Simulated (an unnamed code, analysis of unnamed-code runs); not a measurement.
# LiF (Fm-3m): V_F (F centre), q = 0, part 2 of 2

How does the lattice of LiF (Fm-3m) respond to V_F (F centre) at charge 0, and which states lie at the filling edge? The model is a cell of 64 host atoms with 1 F taken out.

unnamed code; plane-wave PAW DFT, r2SCAN; relaxation and single points of a defect supercell.

So far: Set-up; Relaxing the atoms, r2SCAN.

## 2. Relaxing the atoms, r2SCAN (continued)

Level of this step: plane-wave PAW DFT, r2SCAN; relaxation of all atoms of a defect supercell (unnamed code).

Relaxation path:

```tsv
step	energy less that of the first step (eV)	largest force component (eV/Å)
1	0.0000	0.4620
2	-0.2407	0.2896
3	-0.4185	0.0138
4	-0.4185	0.0141
5	-0.4187	0.0045
```

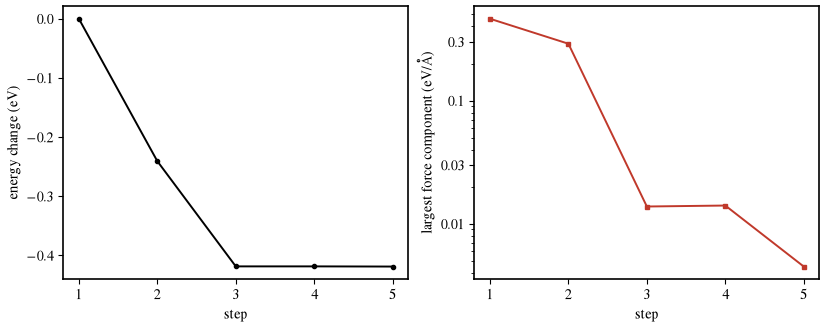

Energy and largest force along the relaxation.

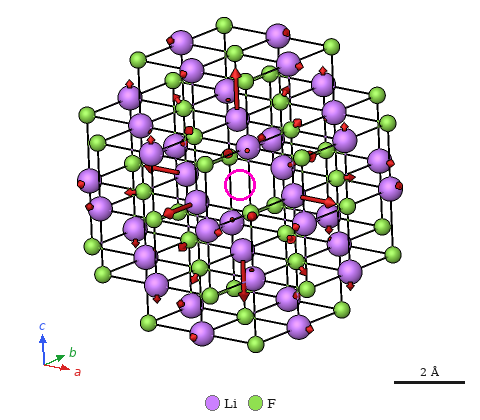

Displacements in the relaxation from the typed sites near the centre, exaggerated, the mean shift taken out; the longest in the cell stands for 0.04 Å. A ring marks the centre wherever it is empty.

The atoms that moved most (Å, from the sites as typed, ahead of the random displacement, the mean shift of all atoms taken out):

```tsv
atom	dx	dy	dz	length
Li56	0.041	0.000	0.000	0.041
Li28	0.000	0.041	0.000	0.041
Li19	0.000	0.000	-0.041	0.041
Li12	0.000	-0.041	0.000	0.041
Li27	0.000	0.000	0.041	0.041
Li25	-0.041	0.000	0.000	0.041
F60	0.008	0.000	0.008	0.012
F29	-0.008	0.000	0.008	0.011
```

The largest force component ends at 0.0045 eV/Å, within the tolerance of 0.01 eV/Å. The energy fell by 0.42 eV, counted from the randomly displaced start.

The atoms nearest to the centre after the run:

```tsv
atom	distance (Å)
Li56	2.033
Li28	2.034
Li19	2.035
Li27	2.036
Li12	2.037
Li25	2.038
F61	2.829
F52	2.830
F60	2.831
F24	2.831
F31	2.832
F45	2.832
F30	2.833
F8	2.833
F16	2.834
F21	2.834
```

## 3. Single point on the relaxed structure

This run also reports how far each state near the gap is spread, and the spin density at the nuclei.

Input file q0_M1.point/input.yaml:

```yaml
crystal:
  checkpoint: "../q0_M1.relax_smeared.run"
  host: checkpoint
basis:
  ecutwfc: 500
  xc_grid: 2
hamiltonian:
  xc: r2scan
kpoints:
  mp_grid: { grid: [1, 1, 1] }
magnetization:
  spin_polarized: true
  initial_magnetization: 1
  spin_locking: { lock_magnetization: hard }
scf:
  occupations: { method: fermi_dirac, width: 0.01 }
  max_iter: 60
output:
  forces: true
  eigenvalues: true
  charged_corrections:
    epsilon: 2.09
    static_epsilon: 9.0
    defect_position: [0.25, 0.5, 0.5]
  eigenstates: { localisation: true }
  populations: true
  efg: {}
checkpoint:
  read: "../q0_M1.relax_smeared.run"
  write: "../q0_M1.point.run"
  compress: false
  write_wavefunctions: false
  write_every: 100000
```

The run is started by

```console
dft run input.yaml --threads 4 --pin off --max-ram 14131MiB --backend cpu --events-out ev --progress --plain --runs-dir out
```

Numbers of over 12 decimals in the logs are rounded to 6 here.

The log of the run:

```text
[...]
Warning: at least one further symmetry operation maps every atom of the structure, as the run holds it, onto an atom to within 3.11e-5 (fractional), and is not used: no operation is sought that the atoms, as the run holds them, miss by more than 2.00e-5, [...]
[...]
crystal.checkpoint: the structure is that of <dir>, a `relax` run, at its step 5: its result, under r2scan at a charge of 0 e; 63 atoms read, 0 with a starting moment; crystal.structure_sha256 for this input is
[...]
Crystal: 63 atoms, lattice volume = 508.030 Å³
Basis set: ecut = 500 eV, 12965 PW (Γ), exchange–correlation on 120×120×120 points (8 copies of the dense FFT grid, shifted against one another)
Bands: 220, of which v1, the nominal top of the filled ones, is band 157 counted from 1 (156 counted from 0)
Symmetry: 1 space group operations
[...]
k-points: 1
[...]
Stability of the state it starts from, as read at its close in the collinear treatment: not read, because the mixer in use, unlike msr1, does not test its closes by its own steps (another_mixer); its run was given moments
Starting moments: Σ|m| = 1 μB on 63 of 63 sites; this step starts from the density that it was given
[...]
SCF iter   1: F=—  HF=-31772.105606 eV  |F-HF|=—  |Δ(HF+E_count)|=         —  Δρ=9.35e-7 (↑9.35e-7 ↓9.26e-7)  dr2=8.62e-9  dr2_τ=3.62e-10  dr2_m=7.27e-12  M=1.000 μB ∫|m|=1.020 μB  β_m=1.20  ethr=8.71e-12  ⟨swp⟩=3.5  Hψ=1046  notcnv=0
[...]
SCF iter   2: F=-31772.105606 eV  HF=-31772.105606 eV  |F-HF|=2.58e-9  |Δ(HF+E_count)|=   2.57e-9  Δρ=6.93e-7 (↑6.91e-7 ↓6.93e-7)  dr2=5.13e-9  dr2_τ=2.00e-10  dr2_m=3.40e-13  M=1.000 μB ∫|m|=1.020 μB  ethr=2.75e-12  ⟨swp⟩=2.0  Hψ=728  notcnv=0
SCF 1 converged in 2 iterations: F = -31772.105606 eV  dr2 = 5.13e-9
[...]
this state was not tested for a lower state beside it, because the mixer in use, unlike msr1, does not test its closes by its own steps (another_mixer; see scf.mixing.algorithm and scf.lower_state_search)
SCF converged after 2 iterations
Magnetization: 1.0000 μB (157.0000 up, 156.0000 down)
Absolute magnetization: 1.0206 μB (∫|ρ↑−ρ↓|, with the PAW one-centre terms)
[...]
Per-site moments (μB) at R_I (Å): [(4.966703260387153e-5, 0.821959), (6.616206696361428e-5, 0.822231), (0.000283739, 0.819344), [... 60 left out ...]
Free energy (F): -31772.105606 eV
[...]
Internal energy: -31772.105606 eV  (E = F + TS)
E sigma→0 (E₀):  -31772.105606 eV
Fermi energy:    7.725022 (↑ 8.878273, ↓ 4.579669) eV
[...]
--- Forces (eV/Å), atoms counted from 1 ---
  atom   1  Li     0.00005320    -0.00048806     0.00023594
  atom   2  Li     0.00096005     0.00056207     0.00069853
  [... 9 atoms left out ...]
  atom  12  Li     0.00003817     0.00451305    -0.00023283
  [... 6 atoms left out ...]
  atom  19  Li     0.00031233     0.00005492     0.00449937
  [... 4 atoms left out ...]
  atom  24  F      0.00004797     0.00318780    -0.00321221
  atom  25  Li     0.00435994    -0.00025200    -0.00001481
  [... 1 atom left out ...]
  atom  27  Li     0.00002987    -0.00048277    -0.00431766
  atom  28  Li     0.00023303    -0.00445409     0.00001058
  [... 23 atoms left out ...]
  atom  52  F      0.00296938     0.00017465    -0.00316679
  [... 3 atoms left out ...]
  atom  56  Li    -0.00444523    -0.00010786    -0.00019574
  [... 3 atoms left out ...]
  atom  60  F      0.00301637     0.00009838     0.00295301
  atom  61  F      0.00305635     0.00326207    -0.00010615
  [... 2 atoms left out ...]
  max |Σ_I F_I| component: 2.13e-4 eV/Å
--- PAW observables at the nuclei: V_zz in 10²¹ V/m², potentials from the cell's mean, atoms counted from 1 ---
  [... 22 lines on atoms farther from the defect left out ...]
  atom  12  Li V_zz =    -0.027397   η = 0.0018   by run symmetry: allowed
            electrostatic potential = -167.438090 V   contact ρ = 94.064312 e/Å³   contact ρ_s (e/Å³): all electrons +0.147052, valence +0.138233
  [... 12 lines on atoms farther from the defect left out ...]
  atom  19  Li V_zz =    -0.027357   η = 0.0008   by run symmetry: allowed
[...]
atom  24  F  V_zz =    +0.167056   η = 0.6300   by run symmetry: allowed
[...]
atom  25  Li V_zz =    -0.027478   η = 0.0014   by run symmetry: allowed
[...]
atom  27  Li V_zz =    -0.027364   η = 0.0023   by run symmetry: allowed
[...]
atom  28  Li V_zz =    -0.027312   η = 0.0020   by run symmetry: allowed
[...]
atom  52  F  V_zz =    +0.167187   η = 0.6278   by run symmetry: allowed
[...]
atom  56  Li V_zz =    -0.027250   η = 0.0012   by run symmetry: allowed
[...]
atom  60  F  V_zz =    +0.166804   η = 0.6326   by run symmetry: allowed
[...]
atom  61  F  V_zz =    +0.166925   η = 0.6322   by run symmetry: allowed
[...]
--- Band table (eV) ---
[...]
--- Löwdin populations: 63 sites ---
  site symbol       q [e]    m [muB]
     0     Li      2.2069     0.0012
     1     Li      2.2066     0.0011
  [... 9 atoms left out ...]
    11     Li      2.2789     0.0969
  [... 6 atoms left out ...]
    18     Li      2.2788     0.0969
  [... 4 atoms left out ...]
    23      F      7.7437     0.0091
    24     Li      2.2789     0.0969
  [... 1 atom left out ...]
    26     Li      2.2789     0.0969
    27     Li      2.2788     0.0969
  [... 23 atoms left out ...]
    51      F      7.7437     0.0091
  [... 3 atoms left out ...]
    55     Li      2.2788     0.0969
  [... 3 atoms left out ...]
    59      F      7.7437     0.0091
    60      F      7.7437     0.0091
  [... 2 atoms left out ...]
  spilling = 0.006116 (of n_electrons = 313.000000)
```

The job ended after 20 s (4 threads of Arm Neoverse V2, shared host; peak memory 1.1 GiB).

States next to the filling edge at the first k-point, on the run's own zero (eigenstates.tsv). The participation number counts the atoms that a state is spread over, of 63; bands count from 0.

```tsv
spin	band	energy (eV)	occupation	participation	largest share on	share
down	150	0.210	1.00	18.9	F61	0.06
down	151	0.210	1.00	18.9	F45	0.06
down	152	0.210	1.00	17.6	F8	0.06
down	153	0.421	1.00	32.8	F5	0.04
down	154	0.421	1.00	32.9	F15	0.04
down	155	0.421	1.00	32.9	F13	0.04
down	156	8.727	0.00	10.5	Li12	0.12
down	157	11.112	0.00	59.9	F15	0.02
down	158	12.486	0.00	55.5	Li34	0.02
down	159	12.486	0.00	47.5	F6	0.03
down	160	12.486	0.00	56.6	Li10	0.02
up	151	0.202	1.00	17.5	F53	0.08
up	152	0.202	1.00	17.5	F55	0.06
up	153	0.415	1.00	32.7	F5	0.04
up	154	0.415	1.00	32.8	F54	0.04
up	155	0.415	1.00	32.7	F13	0.04
up	156	6.723	1.00	9.2	Li12	0.13
up	157	11.034	0.00	61.1	F15	0.02
up	158	12.117	0.00	16.1	Li25	0.13
up	159	12.117	0.00	17.3	Li19	0.10
up	160	12.117	0.00	16.7	Li12	0.11
up	161	12.476	0.00	55.4	Li19	0.02
```

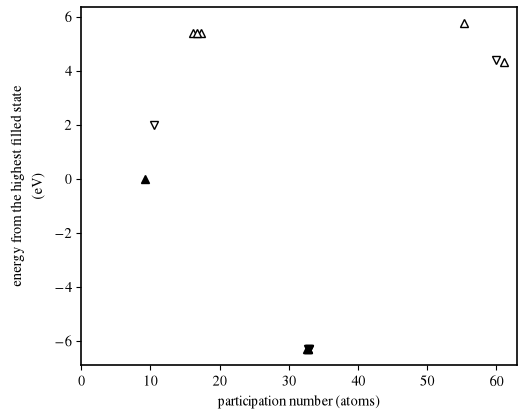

States next to the filling edge at the first k-point: energy against spread. Filled marks are occupied, open marks empty; triangles up and down are the spins.

Under r2SCAN at the zone centre alone, the highest filled state is spin up, spread over 9 of 63 atoms, and the lowest empty one, 2.00 eV above it, is spin down, spread over 11 of 63 atoms.

Löwdin populations of the atoms near the centre, and their excess over far atoms of the same element, which can also hold differences between inequivalent host sites (the log counts sites from 0):

```tsv
atom	distance from the centre (Å)	electrons	excess
Li56	2.03	2.279	0.072
Li28	2.03	2.279	0.072
Li19	2.04	2.279	0.072
Li27	2.04	2.279	0.072
Li12	2.04	2.279	0.072
Li25	2.04	2.279	0.072
F61	2.83	7.744	0.002
F52	2.83	7.744	0.002
```

The atoms' spheres hold 0.20 of the 1 μB, none over 0.02 μB.

Contact couplings A = (2/3) μ0 ge μB gN μN ρs / (2S h), for each element's most abundant magnetic isotope:

```tsv
atom	isotope	distance from the centre (Å)	contact spin density (e/Å³)	A (MHz)
F14	19F	2.84	0.199	123.8
F29	19F	2.83	0.198	123.8
F16	19F	2.83	0.198	123.8
F30	19F	2.83	0.198	123.7
F8	19F	2.83	0.198	123.7
F24	19F	2.83	0.198	123.7
F31	19F	2.83	0.198	123.7
F21	19F	2.83	0.198	123.7
F61	19F	2.83	0.198	123.7
F52	19F	2.83	0.198	123.7
```

From the caveats of place-levels on the r2SCAN run of this state at the zone centre alone, each cut to its opening words:

- charge 0 (1 μB): its only k-point is the zone centre, where a defect's energies can be off by tenths of an eV or more
- charge 0 (1 μB): flagged: stability check not made

## 4. Outcome

| Property | Result |
| --- | --- |
| charge | 0 |
| total moment | 1.00 μB, locked in the input |
| energy gained in the first finished relaxation of this state as set up | 0.42 eV, from the randomly displaced start |
| largest displacement from the ideal sites | 0.04 Å |
| atoms nearest to the centre | Li 2.03, Li 2.03, Li 2.04, Li 2.04, Li 2.04, Li 2.04 Å |
| highest filled state at the first k-point | spin up, spread over 9 of 63 atoms |
| lowest empty state at the first k-point | 2.00 eV above it, spin down, spread over 11 of 63 atoms |
| largest contact hyperfine coupling | 124 MHz (19F, F14) |

In words: At charge 0 the cell relaxes by 0.42 eV from its start (a figure that depends in part on that start) in its first finished relaxation; after the last one (r2SCAN) atoms stand up to 0.04 Å from the ideal sites; at the first k-point the highest filled state is spread over 9 of 63 atoms and the lowest empty one lies 2.00 eV above it. place-levels (r2SCAN) holds charge 0 at 1 μB, and puts (+1/0) at 6.55 eV and (0/−1) at 8.19 eV above the valence top, with a gap of 10.33 eV. The energy fell by 0.419 eV from the randomly displaced start; against the sites as typed, Li56 ends farthest off, by 0.04 Å, once the mean shift is taken out. Keep in mind: sampling at the zone centre alone can move energies of charged and open-shell states by tenths of an eV or more in cells of this size; the images are only 8.0 Å apart; r2SCAN makes the gap too small and tends to spread out bound carriers.

[Logs are printed without paths, hosts, clocks, repeated set-up lines and the standing remarks that a program may print on its own settings, such as how far it seeks lower states.]

[Hosts, paths, dates, database ids (printed as entryN), source tags and the programs' standing remarks are cut or masked in the printed files.]

[A defect's name tells the site on which it was built; relaxed atoms can leave that site.]

[For some hosts the program warned that the k-mesh of the response run may be too coarse for force constants and the static dielectric constant; such warnings are not shown here.]
